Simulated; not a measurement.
GdHO$_{2}$: single-point calculation (part 1 of 2)

System: GdHO$_{2}$ (P2₁/m, 8 atoms in the cell).
Method: DFT r2SCAN, scalar-relativistic, plane waves, PAW, spin-polarised.

The structure derives from a Materials Project entry. Figures and captions count atoms from 1; the log counts them from 0 in places.

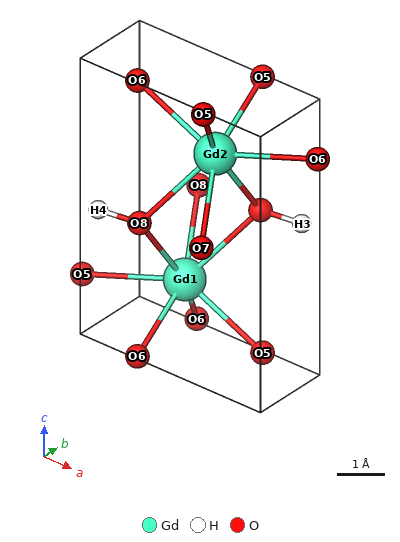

**Figure 1.** The structure (ball-and-stick view of the cell of the calculation, seen slightly off an axis; bonded neighbours outside the cell are drawn too; atoms are numbered from 1 in the order of the input). An atom can appear more than once, as a periodic image.

Key numbers

| quantity | value |
| --- | --- |
| outcome | converged |
| space group (tolerance 0.01 Å) | P2₁/m (11) |
| electrons treated | 62 |
| free energy | −21010.5407 eV |
| Fermi energy | 10.854 eV |
| gap on the k-point mesh | 4.12 eV |
| net moment of the cell | 14.00 μB |
| integrated absolute moment | 14.15 μB |
| pressure | −1.73 GPa |
| largest force (length of the vector) | 0.330 eV/Å |
| hardware | 8 threads of Arm Neoverse V2, 24 GiB of memory available, shared host |
| wall time | 15 s (CPU time 1.8 min) |
| peak memory | 0.95 GiB |

Notes

The electronic state found may not be the lowest one. Warnings of the run: the state was not tested for a lower one. Semilocal DFT without U tends to delocalise the f electrons of such compounds and to underestimate the gap.

The input
```yaml
crystal:
  lattice:
    - [4.35941504, 0.0, 0.0]
    - [0.0, 3.72130734, 0.0]
    - [-1.96309675, 0.0, 5.77756255]
  atoms:
    - { symbol: Gd, position: [0.3331462, 0.75, 0.19042036], spin: 7.0 }
    - { symbol: Gd, position: [0.6668538, 0.25, 0.80957964], spin: 7.0 }
    - { symbol: H, position: [0.98233113, 0.75, 0.57812956] }
    - { symbol: H, position: [0.01766887, 0.25, 0.42187044] }
    - { symbol: O, position: [0.76483481, 0.75, 0.04810269] }
    - { symbol: O, position: [0.23516519, 0.25, 0.95189731] }
    - { symbol: O, position: [0.75373005, 0.75, 0.56161168] }
    - { symbol: O, position: [0.24626995, 0.25, 0.43838832] }
basis:
  ecutwfc: 500
kpoints:
  mp_grid: { grid: [4, 6, 4] }
hamiltonian:
  xc: r2scan
scf:
  occupations: { method: gaussian, width: 0.1 }
  lower_state_search: "off"
output:
  forces: true
  stress: true
  eigenvalues: true
  populations: true
  hubbard: { sites: [{ species: Gd, l: f }] }
magnetization:
  spin_polarized: true
```

Run as:
```bash
dft run input.yaml --threads 8 --pin off --max-ram 14336MiB --backend cpu --events-out ev --progress --plain --runs-dir out
```

Log
```
Gd: projections on atomic orbitals take those of the free atom [Kr 4d10] 4f7 5s2 5p6 5d1 6s2, of charge +0.00 (hamiltonian.pseudopotentials.projection_atoms); the dataset's partial waves leave at most 2.5e-4 of an orbital's norm unspanned inside its sphere
Engine: dft, aarch64-unknown-linux-gnu
Pseudopotentials: kind: paw
Pseudopotential: Gd, paw, valence charge 18, recommended cutoff 500 eV (meta_gga), Gd.paw
Pseudopotential: H, paw, valence charge 1, recommended cutoff 500 eV (meta_gga), H.paw
Pseudopotential: O, paw, valence charge 6, recommended cutoff 500 eV (meta_gga), O.paw
Functional definition: r2SCAN
  parameter k0 = 0.174
  parameter k1 = 0.065
  parameter a1 = 4.9479
  exchange = r2scan_x(k0 = k0, k1 = k1, a1 = a1)
  correlation = r2scan_c
Crystal: 8 atoms, lattice volume = 93.728 Å³
Basis set: ecut = 500 eV, 2363 PW (Γ), exchange–correlation on 128×120×180 points (64 copies of the dense FFT grid, shifted against one another)
Bands: 46, of which v1, the nominal top of the filled ones, is band 31 counted from 1 (30 counted from 0)
Symmetry: 4 space group operations
Space group: P21/m (ITA 11), of the structure as read, at distance tolerance 4.5e-5 Å
Magnetic group: BNS 11.50 (UNI 57), of the structure as read, at distance tolerance 4.5e-5 Å
k-points: 40 of 96
Non-local potential: Gd, projectors of the file, l = 0: 3, l = 1: 2, l = 2: 2, l = 3: 3
Non-local potential: H, projectors of the file, l = 0: 2, l = 1: 1
Non-local potential: O, projectors of the file, l = 0: 2, l = 1: 2, l = 2: 1
PAW form: soft (Blöchl's): semilocal exchange-correlation on the pseudo side does not see the compensation charge
PAW frozen core: Gd, regenerated for the run's functional (the file was generated under x = pbe(κ = 0.804, μ = 0.2195149727645171), c = pbe(β = 0.06672455060314922))
PAW frozen core: O, regenerated for the run's functional (the file was generated under x = pbe(κ = 0.804, μ = 0.2195149727645171), c = pbe(β = 0.06672455060314922))
PAW one-centre angular grid: Gd, 2702 points (default); XC on 224 Gauss nodes
PAW one-centre angular grid: H, 302 points (default); XC on 160 Gauss nodes
PAW one-centre angular grid: O, 302 points (default); XC on 160 Gauss nodes
Initial density: superposition of atomic densities (chi_scale 0.1, normalization cell, long waves kept (reshape's long-wave potential 0.08 eV rms))
Starting moments: Σ|m| = 14 μB on 2 of 8 sites
Initial wavefunctions: pseudopotential atomic-orbital guess
Functional: x = r2scan, c = r2scan; τ floored in thin density (d = 2e-4 eV/Å³)
SCF iter   1: F=-20936.997548 eV  HF=-21001.942581 eV  |F-HF|=6.49e1  |Δ(HF+E_count)|=         —  Δρ=2.32e-1 (↑2.32e-1 ↓1.25e-1)  dr2=7.25e1  dr2_τ=1.21e0  dr2_m=1.90e1  M=12.316 μB ∫|m|=12.317 μB  β_m=1.00  ethr=3.10e-3  ⟨swp⟩=5.2  Hψ=12489  notcnv=0
preconditioner: auto → Kerker (q_TF=auto, 2.547 Å⁻¹)  [metal: Δε(μ)=0.010 eV  Ē_g=12.518 eV  σ=0.100 eV  W_gap=0.06  n_scr=26 (ndim 8)  ℏωp=29.2 eV  f_vac=0.000  D(μ)=20.34/eV (n_scr^D=396)]
spin=Collinear: Kerker preconditioning applied to the charge; magnetization (m = ρ↑ − ρ↓) channel mixes plain (no charge-response kernel on spin).
SCF iter   2: F=-21002.550150 eV  HF=-21003.403871 eV  |F-HF|=8.54e-1  |Δ(HF+E_count)|=    1.46e0  Δρ=1.66e-1 (↑1.02e-1 ↓1.66e-1)  dr2=8.42e0  dr2_τ=3.97e-1  dr2_m=1.42e1  M=14.000 μB ∫|m|=14.046 μB  β_m=1.00  ethr=3.10e-3  ⟨swp⟩=4.0  Hψ=9862  notcnv=0  defer=365  κ⁻¹=1.0e0(r=1)
preconditioner: auto → Resta (q_TF=auto, 2.547 Å⁻¹)  ε∞=5.5  [insulator: Δε(μ)=3.416 eV  Ē_g=13.826 eV  σ=0.100 eV  W_gap=1.00  n_scr=26 (ndim 8)  ℏωp=29.2 eV  f_vac=0.000  D(μ)=0.00/eV (n_scr^D=0)  ε∞_Penn≈5.5]
spin=Collinear: Resta preconditioning applied to the charge; magnetization (m = ρ↑ − ρ↓) channel mixes plain (no charge-response kernel on spin).
SCF iter   3: F=-21007.831067 eV  HF=-20994.797248 eV  |F-HF|=1.30e1  |Δ(HF+E_count)|=    8.61e0  Δρ=3.87e-2 (↑2.48e-2 ↓3.87e-2)  dr2=3.53e0  dr2_τ=5.59e-2  dr2_m=1.72e-1  M=14.000 μB ∫|m|=14.079 μB  β_m=1.00  ethr=3.10e-3  ⟨swp⟩=3.0  Hψ=8650  notcnv=0  defer=435  κ⁻¹=7.5e-3(r=2)
SCF iter   4: F=-21009.074221 eV  HF=-21001.534746 eV  |F-HF|=7.54e0  |Δ(HF+E_count)|=    6.74e0  Δρ=1.63e-2 (↑1.59e-2 ↓1.63e-2)  dr2=1.07e0  dr2_τ=3.33e-2  dr2_m=3.11e-3  M=14.000 μB ∫|m|=14.017 μB  β_m=0.30  ethr=3.10e-3  ⟨swp⟩=3.0  Hψ=8081  notcnv=0  defer=428  κ⁻¹=4.8e-4(r=3)
SCF iter   5: F=-21010.154557 eV  HF=-21006.031784 eV  |F-HF|=4.12e0  |Δ(HF+E_count)|=    4.50e0  Δρ=7.29e-3 (↑7.15e-3 ↓7.29e-3)  dr2=1.86e-1  dr2_τ=8.92e-3  dr2_m=1.08e-2  M=14.000 μB ∫|m|=14.082 μB  β_m=1.00  ethr=1.72e-3  ⟨swp⟩=3.6  Hψ=8699  notcnv=0  defer=403  κ⁻¹=9.9e-5(r=4)
SCF iter   6: F=-21010.301417 eV  HF=-21008.204711 eV  |F-HF|=2.10e0  |Δ(HF+E_count)|=    2.17e0  Δρ=5.57e-3 (↑5.57e-3 ↓5.48e-3)  dr2=1.05e-1  dr2_τ=3.36e-3  dr2_m=1.06e-3  M=14.000 μB ∫|m|=14.093 μB  β_m=1.00  ethr=3.00e-4  ⟨swp⟩=2.0  Hψ=7248  notcnv=0  defer=403  κ⁻¹=7.2e-5(r=5)
SCF iter   7: F=-21010.466374 eV  HF=-21009.398788 eV  |F-HF|=1.07e0  |Δ(HF+E_count)|=    1.19e0  Δρ=2.86e-3 (↑2.86e-3 ↓2.31e-3)  dr2=1.10e-2  dr2_τ=2.33e-3  dr2_m=1.63e-3  M=14.000 μB ∫|m|=14.121 μB  β_m=1.00  ethr=1.69e-4  ⟨swp⟩=2.8  Hψ=7865  notcnv=0  defer=374  κ⁻¹=8.8e-6(r=6)
SCF iter   8: F=-21010.501755 eV  HF=-21009.941723 eV  |F-HF|=5.60e-1  |Δ(HF+E_count)|=   5.43e-1  Δρ=1.39e-3 (↑9.37e-4 ↓1.39e-3)  dr2=2.25e-3  dr2_τ=5.77e-4  dr2_m=7.64e-4  M=14.000 μB ∫|m|=14.129 μB  β_m=0.30  ethr=1.77e-5  ⟨swp⟩=2.0  Hψ=7162  notcnv=0  defer=374  κ⁻¹=1.6e-6(r=7)
SCF iter   9: F=-21010.520090 eV  HF=-21010.231022 eV  |F-HF|=2.89e-1  |Δ(HF+E_count)|=   2.89e-1  Δρ=1.66e-3 (↑9.49e-4 ↓1.66e-3)  dr2=1.31e-3  dr2_τ=3.56e-4  dr2_m=1.26e-3  M=14.000 μB ∫|m|=14.129 μB  β_m=1.20  ethr=3.63e-6  ⟨swp⟩=2.0  Hψ=6693  notcnv=0  defer=374
Mixer restart at iter 9: flushing history
spin-set hold released at iteration 9 (site moments contracting): the magnetisation degrees of freedom join the quasi-Newton model from the next iteration; the mixer history was flushed
SCF iter  10: F=-21010.531940 eV  HF=-21010.395198 eV  |F-HF|=1.37e-1  |Δ(HF+E_count)|=   1.64e-1  Δρ=7.56e-4 (↑3.12e-4 ↓7.56e-4)  dr2=5.18e-4  dr2_τ=2.07e-4  dr2_m=1.83e-4  M=14.000 μB ∫|m|=14.136 μB  β_m=1.20  ethr=2.12e-6  ⟨swp⟩=2.0  Hψ=6711  notcnv=0  defer=374  κ⁻¹=1.0e0(r=1)
SCF iter  11: F=-21010.538834 eV  HF=-21010.507627 eV  |F-HF|=3.12e-2  |Δ(HF+E_count)|=   1.12e-1  Δρ=2.88e-4 (↑2.06e-4 ↓2.88e-4)  dr2=1.45e-4  dr2_τ=1.87e-5  dr2_m=3.02e-5  M=14.000 μB ∫|m|=14.142 μB  β_m=1.20  ethr=8.35e-7  ⟨swp⟩=3.3  Hψ=8294  notcnv=0  defer=374  κ⁻¹=1.3e-1(r=2)
SCF iter  12: F=-21010.540438 eV  HF=-21010.536403 eV  |F-HF|=4.04e-3  |Δ(HF+E_count)|=   2.88e-2  Δρ=1.49e-4 (↑1.49e-4 ↓1.22e-4)  dr2=6.65e-5  dr2_τ=2.96e-6  dr2_m=4.31e-6  M=14.000 μB ∫|m|=14.145 μB  β_m=1.20  ethr=2.34e-7  ⟨swp⟩=3.1  Hψ=7659  notcnv=0  defer=374  κ⁻¹=1.3e-2(r=3)
SCF iter  13: F=-21010.540648 eV  HF=-21010.540726 eV  |F-HF|=7.82e-5  |Δ(HF+E_count)|=   4.32e-3  Δρ=9.42e-5 (↑8.63e-5 ↓9.42e-5)  dr2=3.16e-5  dr2_τ=1.59e-7  dr2_m=1.35e-7  M=14.000 μB ∫|m|=14.147 μB  β_m=1.20  ethr=1.07e-7  ⟨swp⟩=2.7  Hψ=7691  notcnv=0  defer=374  κ⁻¹=4.4e-3(r=4)
SCF iter  14: F=-21010.540655 eV  HF=-21010.540652 eV  |F-HF|=2.56e-6  |Δ(HF+E_count)|=   7.36e-5  Δρ=5.03e-5 (↑5.03e-5 ↓4.83e-5)  dr2=1.05e-5  dr2_τ=8.72e-8  dr2_m=6.07e-8  M=14.000 μB ∫|m|=14.147 μB  β_m=1.20  ethr=5.10e-8  ⟨swp⟩=2.5  Hψ=5657  notcnv=0  defer=374  κ⁻¹=2.1e-3(r=5)
SCF iter  15: F=-21010.540657 eV  HF=-21010.540667 eV  |F-HF|=9.77e-6  |Δ(HF+E_count)|=   1.45e-5  Δρ=1.70e-5 (↑1.37e-5 ↓1.70e-5)  dr2=1.15e-6  dr2_τ=1.85e-8  dr2_m=2.15e-8  M=14.000 μB ∫|m|=14.148 μB  β_m=1.20  ethr=1.69e-8  ⟨swp⟩=2.0  Hψ=5780  notcnv=0  defer=374  κ⁻¹=6.8e-4(r=6)
SCF iter  16: F=-21010.540655 eV  HF=-21010.540610 eV  |F-HF|=4.50e-5  |Δ(HF+E_count)|=   5.62e-5  Δρ=1.55e-5 (↑1.55e-5 ↓9.47e-6)  dr2=1.69e-7  dr2_τ=2.52e-8  dr2_m=4.88e-8  M=14.000 μB ∫|m|=14.148 μB  β_m=1.20  ethr=1.85e-9  ⟨swp⟩=2.6  Hψ=6446  notcnv=0  defer=374  κ⁻¹=5.7e-5(r=7)
SCF iter  17: F=-21010.540656 eV  HF=-21010.540624 eV  |F-HF|=3.23e-5  |Δ(HF+E_count)|=   1.33e-5  Δρ=9.86e-6 (↑9.86e-6 ↓6.22e-6)  dr2=5.25e-8  dr2_τ=2.17e-8  dr2_m=3.03e-8  M=14.000 μB ∫|m|=14.148 μB  β_m=1.20  ethr=1.61e-10  ⟨swp⟩=14.2  Hψ=21176  notcnv=0  κ⁻¹=1.4e-5(r=8)
SCF iter  18: F=-21010.540657 eV  HF=-21010.540644 eV  |F-HF|=1.31e-5  |Δ(HF+E_count)|=   2.01e-5  Δρ=5.78e-6 (↑5.78e-6 ↓4.35e-6)  dr2=1.83e-8  dr2_τ=1.03e-8  dr2_m=1.44e-8  M=14.000 μB ∫|m|=14.148 μB  β_m=1.20  ethr=8.47e-11  ⟨swp⟩=6.1  Hψ=15421  notcnv=0  κ⁻¹=1.4e-5(r=8)
SCF iter  19: F=-21010.540658 eV  HF=-21010.540656 eV  |F-HF|=1.98e-6  |Δ(HF+E_count)|=   1.18e-5  Δρ=2.54e-6 (↑2.45e-6 ↓2.54e-6)  dr2=6.95e-9  dr2_τ=3.11e-9  dr2_m=2.79e-9  M=14.000 μB ∫|m|=14.148 μB  β_m=1.20  ethr=2.96e-11  ⟨swp⟩=6.2  Hψ=15649  notcnv=0  κ⁻¹=3.6e-5(r=8)
SCF iter  20: F=-21010.540658 eV  HF=-21010.540658 eV  |F-HF|=5.68e-10  |Δ(HF+E_count)|=   2.14e-6  Δρ=6.45e-7 (↑6.45e-7 ↓5.95e-7)  dr2=7.79e-10  dr2_τ=2.61e-11  dr2_m=5.61e-11  M=14.000 μB ∫|m|=14.148 μB  ethr=1.12e-11  ⟨swp⟩=5.4  Hψ=14244  notcnv=0
SCF 1 converged in 20 iterations: F = -21010.540658 eV  dr2 = 7.79e-10
  greatest PAW one-centre occupation: 0.992 electrons in one spin orbital (limit 2), on the Gd atom at site 1 (counted from 0), in its partial waves of l = 3
```
